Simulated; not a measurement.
## Run report: C9H21Ga, single-point calculation

- system: C9H21Ga (Ga(iPr)3)
- method: RKS PBE-D4/def2-SVP

The geometry comes from this level: r2SCAN-D4/def2-SVP.

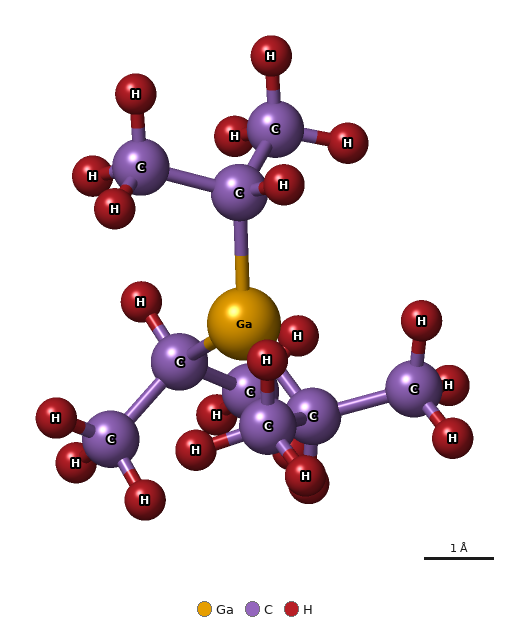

Figure 1. The structure (ball-and-stick view, seen at a tilt). Sticks mark near contacts. Bond lengths as drawn: C–C 1.53 Å, C–Ga 2.00 Å and C–H 1.10 to 1.11 Å.

## The input
```yaml
crystal:
  periodic: [false, false, false]
  atoms:
    - {symbol: Ga, position_ang: [0.000065, 0.001653, -0.010388]}
    - {symbol: C, position_ang: [1.996981, -0.026376, -0.009674]}
    - {symbol: C, position_ang: [2.548531, 0.759291, 1.184588]}
    - {symbol: C, position_ang: [2.519062, 0.545266, -1.333075]}
    - {symbol: H, position_ang: [2.331526, -1.077827, 0.073917]}
    - {symbol: H, position_ang: [2.239309, 0.329334, 2.152673]}
    - {symbol: H, position_ang: [2.209789, 1.810746, 1.169540]}
    - {symbol: H, position_ang: [3.655501, 0.781808, 1.179196]}
    - {symbol: H, position_ang: [3.625834, 0.564464, -1.357158]}
    - {symbol: H, position_ang: [2.187958, -0.040710, -2.207761]}
    - {symbol: H, position_ang: [2.181615, 1.586106, -1.487346]}
    - {symbol: C, position_ang: [-0.976578, 1.743701, -0.008564]}
    - {symbol: C, position_ang: [-1.786293, 1.883745, 1.285682]}
    - {symbol: C, position_ang: [-1.884043, 1.848861, -1.238975]}
    - {symbol: H, position_ang: [-0.232814, 2.562030, -0.047748]}
    - {symbol: H, position_ang: [-1.149247, 1.876096, 2.186843]}
    - {symbol: H, position_ang: [-2.521185, 1.065876, 1.395301]}
    - {symbol: H, position_ang: [-2.360603, 2.830194, 1.303843]}
    - {symbol: H, position_ang: [-2.458038, 2.795637, -1.239676]}
    - {symbol: H, position_ang: [-1.318646, 1.813723, -2.186000]}
    - {symbol: H, position_ang: [-2.624264, 1.029284, -1.268243]}
    - {symbol: C, position_ang: [-1.020092, -1.715344, -0.008357]}
    - {symbol: C, position_ang: [-0.790518, -2.452906, 1.315989]}
    - {symbol: C, position_ang: [-0.606854, -2.584668, -1.200737]}
    - {symbol: H, position_ang: [-2.098170, -1.482500, -0.097318]}
    - {symbol: H, position_ang: [-1.139237, -1.874676, 2.188907]}
    - {symbol: H, position_ang: [0.279494, -2.677359, 1.476166]}
    - {symbol: H, position_ang: [-1.323980, -3.422915, 1.336649]}
    - {symbol: H, position_ang: [-1.137833, -3.556238, -1.198252]}
    - {symbol: H, position_ang: [-0.821019, -2.102554, -2.169993]}
    - {symbol: H, position_ang: [0.473750, -2.813742, -1.180049]}
basis:
  gaussian: {orbitals: def2-SVP, initial_orbitals: start.molden}
hamiltonian: {xc: pbe, dispersion: d4}
scf: {omitted_lower_state_checks: [starts]}
output: {orbitals: {seedname: orbitals}}
```

Launch command:
```bash
dft run in.yaml --threads 4 --pin off --events-out ev --progress --plain --max-ram 6963MiB
```

## Output
```
Functional definition: PBE
  name "PBE"
  cite "Perdew, Burke & Ernzerhof, Phys. Rev. Lett. 77, 3865 (1996) doi:10.1103/PhysRevLett.77.3865"
  parent pbe
  parameter kappa = 0.804
  parameter beta = 0.06672455060314922
  exchange = pbe_x(kappa = kappa, mu = beta*pi^2/3)
  correlation = pbe_c(beta = beta)
these checks for a lower state are left out or cut short: starts
2995 factors; their error is unknown
mean field evaluation 1: about -62018.0012 eV, gradient 1.2e1 eV
mean field evaluation 2: about -62018.3606 eV, gradient 2.5e-1 eV
mean field evaluation 4: about -62018.2335 eV, gradient 6.8e-4 eV
mean field -62018.23348967 eV, -2279.1280432767 hartree, gradient 2.6e-5 eV, S^2 0.000000; 0 other end points of the search recorded, 0 dependent functions left out
reference -62018.23353829 eV, -2279.1280450637 hartree; 53, 53 occupied and 210, 210 virtual orbitals, 2995 factors
Total energy: -62019.03903152 eV, -2279.1576463938 hartree
Checks for a lower state left out: starts
```

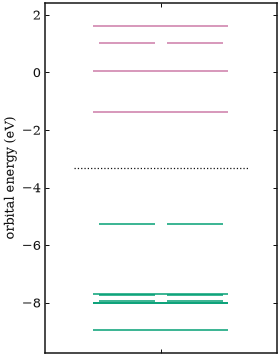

Figure 2. Orbital energies near the frontier; the dotted line parts filled from empty levels, and levels within 0.02 eV of each other stand side by side. Highest filled −5.26 eV, lowest empty −1.39 eV, 3.87 eV apart.

## Results in brief

```csv
quantity,value
outcome,converged
total energy,−62019.0390 eV
mean-field energy,−62018.2335 eV
dispersion energy,−0.8055 eV
SCF solution under orbital rotations,stable
HOMO,−5.26 eV
LUMO,−1.39 eV
hardware,"4 threads of Arm Neoverse V2, 23 GiB of memory available, shared host"
wall time,4.8 s (CPU time 18 s)
peak memory,0.52 GiB
```
